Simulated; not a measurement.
**Angle-resolved view of monolayer T-CdI2, strain -1 %**

Wanted: the bands by layer, the work function or ionisation potential, and valence spectra of monolayer T-CdI2, strain -1 %. Spin–orbit coupling is left out of the bands unless a step names it.

Method: DFT, PBEsol, plane-wave PAW, scalar-relativistic; PAW set soft_1.

## Step 1: The starting structure

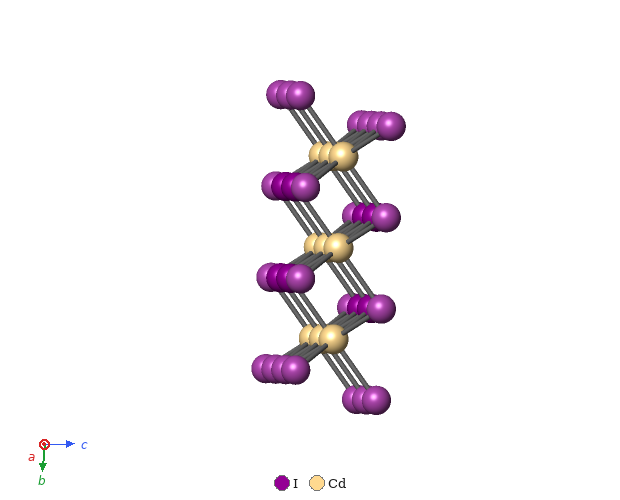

The cell as given, from the side, with the c axis across the page (iodine purple, cadmium orange). 2×2×1 cells are drawn. Some periodic images of atoms are drawn too.

The cell holds 3 atoms: 2 I and 1 Cd. Cell: a = 4.202 Å, b = 4.202 Å, c = 18.419 Å, α = 90.0°, β = 90.0°, γ = 120.0°. It derives from CdI2. How the cell was made: sheets cut from a layered crystal; 1 sheet; biaxial strain (%): -1. Regions: L1, 1 atom (1 I); L2, 1 atom (1 Cd); L3, 1 atom (1 I). Vacuum lies along c.

## Step 2: Relaxation

Levels and vacuum steps follow bond lengths, so the atoms are relaxed first. A dispersion term is on.

input.yaml reads:

```yaml
crystal:
  lattice:
    - [4.20156, 0.0, 0.0]
    - [-2.10078, 3.6386576959, 0.0]
    - [0.0, 0.0, 18.4185256]
  atoms:
    - { symbol: I, position: [0.333333333, 0.666666667, 0.592801283] }
    - { symbol: Cd, position: [0.0, 0.0, 0.5] }
    - { symbol: I, position: [0.666666667, 0.333333333, 0.407198717] }
kpoints:
  mp_grid: { grid: [6, 6, 1] }
scf:
  occupations: { method: fermi_dirac, width: 0.02 }
  n_extra_bands: 8
hamiltonian:
  xc: pbesol
  pseudopotentials: { kind: paw, paw: { folder: soft_1 }, xc_functional: pbe }
  dispersion: d3bj
output:
  forces: true
  write_potential: true
  volumetric_format: []
relax:
  f_tol: 0.03
  max_steps: 45
```

Launch:

```console
> dft run input.yaml --threads 4 --pin off --max-ram 11264MiB --backend cpu --events-out ev --progress --plain --runs-dir out
```

Numbers of over 12 decimals in the logs are rounded to 6 here.

Log:

```text
scf.n_extra_bands = 8 over 27 filled bands (N_el = 54.0): the run solves 35 bands
Engine: dft, x86_64-unknown-linux-gnu
Pseudopotentials: kind: paw
Pseudopotential: I, paw, valence charge 17, recommended cutoff 420 eV (normal), soft_1/I.paw
Pseudopotential: Cd, paw, valence charge 20, recommended cutoff 420 eV (normal), soft_1/Cd.paw
Functional definition: PBEsol
  exchange = pbesol_x
  correlation = pbesol_c
Crystal: 3 atoms, lattice volume = 281.583 Å³
Basis set: ecut = 420 eV, 5419 PW (Γ), exchange–correlation on 60×60×250 points (8 copies of the dense FFT grid, shifted against one another)
Bands: 35, of which v1, the nominal top of the filled ones, is band 27 counted from 1 (26 counted from 0)
Symmetry: 12 space group operations
Space group: P-3m1 (ITA 164), of the structure as read, at distance tolerance 6.6e-5 Å
k-points: 7 of 36
Non-local potential: I, projectors of the file, l = 0: 2, l = 1: 2, l = 2: 2, l = 3: 1
Non-local potential: Cd, projectors of the file, l = 0: 3, l = 1: 2, l = 2: 2, l = 3: 1
PAW form: soft (Blöchl's): semilocal exchange-correlation on the pseudo side does not see the compensation charge
PAW frozen core: I, regenerated for the run's functional, and the local potential with it (the file was generated under x = pbe(κ = 0.804, μ = 0.219515), c = pbe(β = 0.066725))
PAW frozen core: Cd, regenerated for the run's functional, and the local potential with it (the file was generated under x = pbe(κ = 0.804, μ = 0.219515), c = pbe(β = 0.066725))
PAW one-centre angular grid: I, 590 points (default); XC on 64 Gauss nodes
PAW one-centre angular grid: Cd, 590 points (default); XC on 64 Gauss nodes
Initial density: superposition of atomic densities (neutral atoms: chi_scale 0, normalization atom)
Initial wavefunctions: pseudopotential atomic-orbital guess
Functional: x = pbesol(κ = 0.804, μ = 0.123457), c = pbesol(β = 0.046)
iter 1 solved again at ethr=2.01e-3 eV; its pass at ethr=3.10e-3 eV (dr2=1.09e0 eV) is discarded
SCF iter   1: F=—  HF=-23051.519478 eV  |F-HF|=—  |Δ(HF+E_count)|=         —  Δρ=1.20e-2  dr2=1.03e0  ethr=2.01e-3  ⟨swp⟩=1.1  Hψ=1581  notcnv=0
preconditioner: auto → Resta (q_TF=auto, 2.072 Å⁻¹)  ε∞=2.0  [insulator: Δε(μ)=2.841 eV  Ē_g=11.437 eV  σ=0.020 eV  W_gap=1.00  n_scr=54 (ndim 8)  ℏωp=11.3 eV  f_vac=0.628  D(μ)=0.00/eV (n_scr^D=0)  ε∞_Penn≈2.0  vacuum switching on, ρ_ref=9.5e-3 e/Å³]
SCF iter   2: F=—  HF=-23051.222382 eV  |F-HF|=—  |Δ(HF+E_count)|=   2.97e-1  Δρ=6.11e-3  dr2=9.05e-2  ethr=1.90e-3  ⟨swp⟩=4.0  Hψ=447  notcnv=0
SCF iter   3: F=—  HF=-23051.196575 eV  |F-HF|=—  |Δ(HF+E_count)|=   2.58e-2  Δρ=2.48e-3  dr2=1.61e-2  ethr=1.68e-4  ⟨swp⟩=2.9  Hψ=434  notcnv=0  defer=18
SCF iter   4: F=—  HF=-23051.193312 eV  |F-HF|=—  |Δ(HF+E_count)|=   3.26e-3  Δρ=4.99e-4  dr2=4.56e-4  ethr=2.98e-5  ⟨swp⟩=3.0  Hψ=365  notcnv=0  defer=18
SCF iter   5: F=—  HF=-23051.193445 eV  |F-HF|=—  |Δ(HF+E_count)|=   1.33e-4  Δρ=1.24e-4  dr2=3.16e-5  ethr=8.45e-7  ⟨swp⟩=2.0  Hψ=318  notcnv=0  defer=18
SCF iter   6: F=-23051.193445 eV  HF=-23051.193448 eV  |F-HF|=2.20e-6  |Δ(HF+E_count)|=   2.09e-6  Δρ=3.57e-5  dr2=3.36e-6  ethr=4.17e-8  ⟨swp⟩=12.0  Hψ=2141  notcnv=0
SCF 1 converged in 6 iterations: F = -23051.193445 eV  dr2 = 3.36e-6
  greatest PAW one-centre occupation: 1.000 electrons in one spin orbital (limit 2), on the Cd atom at site 1 (counted from 0), in its partial waves of l = 0
relax step   1: F+E_penalty+E_count = -23051.19344538 eV  Δ(F+E_penalty+E_count) = +0.000e0 eV  max|allowed force component| = 3.973e-2 eV/Å  Δτ_max = 0.0000 Å  (6 SCF iters, dr2 threshold 2.25e-5 eV, accepted)
Initial density: handed on by an earlier stage of this run
Initial wavefunctions: those handed on with the density
iter 1 solved again at ethr=3.29e-7 eV; its pass at ethr=3.10e-3 eV (dr2=1.78e-4 eV) is discarded
SCF iter   1: F=—  HF=-23051.193828 eV  |F-HF|=—  |Δ(HF+E_count)|=         —  Δρ=2.25e-4  dr2=1.66e-4  ethr=3.29e-7  ⟨swp⟩=3.0  Hψ=878  notcnv=0  defer=18
preconditioner: auto → Resta (q_TF=auto, 2.072 Å⁻¹)  ε∞=1.9  [insulator: Δε(μ)=2.461 eV  Ē_g=11.854 eV  σ=0.020 eV  W_gap=1.00  n_scr=54 (ndim 8)  ℏωp=11.3 eV  f_vac=0.633  D(μ)=0.00/eV (n_scr^D=0)  ε∞_Penn≈1.9  vacuum switching on, ρ_ref=1.0e-2 e/Å³]
SCF iter   2: F=—  HF=-23051.193795 eV  |F-HF|=—  |Δ(HF+E_count)|=   3.23e-5  Δρ=1.00e-4  dr2=2.14e-5  ethr=3.07e-7  ⟨swp⟩=2.0  Hψ=260  notcnv=0  defer=18
SCF iter   3: F=—  HF=-23051.193568 eV  |F-HF|=—  |Δ(HF+E_count)|=   2.27e-4  Δρ=3.87e-5  dr2=3.80e-6  ethr=3.96e-8  ⟨swp⟩=2.0  Hψ=290  notcnv=0  defer=18
SCF iter   4: F=—  HF=-23051.193568 eV  |F-HF|=—  |Δ(HF+E_count)|=   1.84e-7  Δρ=8.73e-6  dr2=2.05e-7  ethr=7.03e-9  ⟨swp⟩=2.0  Hψ=305  notcnv=0  defer=18
SCF iter   5: F=-23051.193568 eV  HF=-23051.193568 eV  |F-HF|=2.59e-9  |Δ(HF+E_count)|=   2.98e-8  Δρ=3.40e-6  dr2=2.74e-8  ethr=1.85e-10  ⟨swp⟩=10.0  Hψ=1540  notcnv=0
SCF 2 converged in 5 iterations: F = -23051.193568 eV  dr2 = 2.74e-8
relax step   2: F+E_penalty+E_count = -23051.19356834 eV  Δ(F+E_penalty+E_count) = -1.230e-4 eV  max|allowed force component| = 3.077e-2 eV/Å  Δτ_max = 0.0133 Å  (5 SCF iters, accepted)
SCF iter   1: F=—  HF=-23051.193961 eV  |F-HF|=—  |Δ(HF+E_count)|=         —  Δρ=9.51e-5  dr2=2.77e-5  ethr=5.90e-7  ⟨swp⟩=4.4  Hψ=599  notcnv=0  defer=18
preconditioner: auto → Resta (q_TF=auto, 2.072 Å⁻¹)  ε∞=1.9  [insulator: Δε(μ)=2.452 eV  Ē_g=11.844 eV  σ=0.020 eV  W_gap=1.00  n_scr=54 (ndim 8)  ℏωp=11.3 eV  f_vac=0.633  D(μ)=0.00/eV (n_scr^D=0)  ε∞_Penn≈1.9  vacuum switching on, ρ_ref=1.0e-2 e/Å³]
SCF iter   2: F=—  HF=-23051.193746 eV  |F-HF|=—  |Δ(HF+E_count)|=   2.15e-4  Δρ=4.39e-5  dr2=4.08e-6  ethr=5.14e-8  ⟨swp⟩=2.0  Hψ=330  notcnv=0  defer=18
SCF iter   3: F=—  HF=-23051.193746 eV  |F-HF|=—  |Δ(HF+E_count)|=   5.96e-7  Δρ=1.52e-5  dr2=7.62e-7  ethr=7.55e-9  ⟨swp⟩=2.1  Hψ=328  notcnv=0  defer=18
SCF iter   4: F=-23051.193746 eV  HF=-23051.193746 eV  |F-HF|=8.33e-9  |Δ(HF+E_count)|=   7.89e-8  Δρ=3.84e-6  dr2=3.58e-8  ethr=1.85e-10  ⟨swp⟩=8.4  Hψ=1611  notcnv=0
SCF 3 converged in 4 iterations: F = -23051.193746 eV  dr2 = 3.58e-8
relax step   3: F+E_penalty+E_count = -23051.19374578 eV  Δ(F+E_penalty+E_count) = -1.774e-4 eV  max|allowed force component| = 2.951e-4 eV/Å  Δτ_max = 0.0058 Å  (4 SCF iters, accepted)
NSCF: frozen V_eff on 7 k-points
the band table was solved once a step of the walk had ended and its energy, with any forces and stress, was formed, with the checks that follow a solve (1562 applications of the Hamiltonian). They found nothing against the state; the energy, forces and stress were not computed again (output.eigenvalues in the input reference)
WARN: The output density's exchange-correlation potential varies sharply where the density is thin. Do not read a vacuum level from v_tot or v_xc, or from such a field of the output density. On a cell that repeats whose density bears no net charge and no dipole along the vacuum's axis use v_es (v_loc + v_h of the components); under efield.dipole_correction with no amplitude use v_es + v_field, which holds any externa [...]
SCF converged after 4 iterations
Free energy (F): -23051.193746 eV
Harris-Foulkes:  -23051.193746 eV  (|F-HF|=8.33e-9)
Internal energy: -23051.193746 eV  (E = F + TS)
E sigma→0 (E₀):  -23051.193746 eV
Fermi energy:    -0.302340 eV
--- Per-component energies (eV) ---
  E_band       = -1674.520491
  E_kinetic    = 759.385692
  E_local      = -35815.474165  (includes V_loc(G=0)·N_el)
  E_nonlocal   = 359.273110
  E_hartree    = 17327.179787
  E_xc         = -369.364000
  E_vxc        = -416.735597  (∫ρ·V_xc dr)
  E_paw        = -13437.813297  (= ΣΔE_a)
  E_vpaw       = -1215.307707  (= ΣTr[D̂ρ^β])
  E_aug_tail   = -0.004653  (compensation charges beyond the density's cutoff)
  E_ewald      = 8125.096904
  E_disp       = -0.639356  (pairwise vdW)
  E_core_change = 1.166233  (= ΣΔE_core)
  E_smearing   = -0.000000  (= −TS)
  E_closure    = 0.000000  (closes the sum)
  Σ components = -23051.193746   (vs F -23051.193746, Δ=0.00e0)
--- Forces (eV/Å), atoms counted from 1 ---
  atom   1  I      0.00000000     0.00000000    -0.00029507
  atom   2  Cd     0.00000000    -0.00000000     0.00000000
  atom   3  I      0.00000000    -0.00000000     0.00029507
  max |Σ_I F_I| component: 3.70e-17 eV/Å
--- Band table (eV; the first three rows and the last of 7) ---
  k-point 0: bands = [... 23 lower, -1.8508, -1.8508, -1.5304, -1.5304, 1.4195, 2.8771, 4.3995, 4.4617, ... 4 higher]
  k-point 1: bands = [... 23 lower, -2.3603, -2.2586, -2.2041, -1.5533, 1.9357, 3.5404, 4.2582, 4.6249, ... 4 higher]
  k-point 2: bands = [... 23 lower, -3.1163, -2.7360, -2.0970, -1.6850, 1.3621, 3.5995, 4.5997, 5.3738, ... 4 higher]
  k-point 6: bands = [... 23 lower, -4.0094, -3.7110, -2.1853, -2.1853, 1.6228, 4.5670, 4.5670, 6.1238, ... 4 higher]
--- Relaxed structure (3 steps of the walk, 3 accepted, 0 SCFs on fresh bases) ---
  F+E_penalty+E_count = -23051.19374578 eV   max|allowed force component| = 2.951e-4 eV/Å
  atoms:
    - { symbol: I, position: [0.333333, 0.666667, 0.592395] }
    - { symbol: Cd, position: [0, 0, 0.5] }
    - { symbol: I, position: [0.666667, 0.333333, 0.407605] }
```

Run time: 2.7 s. Hardware: 4 threads of Intel Xeon 6975P-C (Granite Rapids), shared host; peak memory 0.63 GiB; 7 s of CPU time.

The steps of the relaxation:

| step | energy less that of the first step (eV) | largest force component (eV/Å) |
| --- | --- | --- |
| 1 | 0.0000 | 0.0397 |
| 2 | -0.0001 | 0.0308 |
| 3 | -0.0003 | 0.0003 |

The run keeps the 12 symmetry operations that it works with, so distortions that break them were not tested.

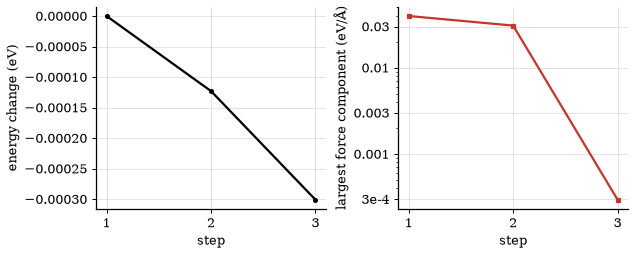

Energy and largest force along the relaxation.

Final coordinates:

```xyz
3
Lattice="4.2016 0.0000 0.0000 -2.1008 3.6387 0.0000 0.0000 0.0000 18.4185" Properties=species:S:1:pos:R:3
I     0.0000    2.4258   10.9110
Cd    0.0000    0.0000    9.2093
I     2.1008    1.2129    7.5075
```

This step gave:

```
free energy                                                         : -23051.1937 eV
Fermi energy                                                        : -0.3023 eV
symmetry operations                                                 : 12
gap on the k-mesh                                                   : 2.451 eV
ionisation potential, upper face                                    : 6.26 eV
upper vacuum level less the lowest empty level (Kohn–Sham affinity) : 3.809 eV
ionisation potential, lower face                                    : 6.26 eV
```

First to last step the energy falls by 0.000 eV; the largest move, 0.007 Å, is that of I3 and 1 other atom alike.

(Continued in part 2 of 2.)

[Logs are printed without paths, hosts, clocks, repeated set-up lines and the standing remarks that a program may print on its own settings, such as how far it seeks lower states.]

[Hosts, paths, dates, database ids (printed as entryN), source tags and the programs' standing remarks are cut or masked in the printed files.]

[Maps of the electrostatic potential energy from the program leave out the sawtooth potential of an applied field or a dipole correction, so their vacuum need not be flat; work functions include it.]
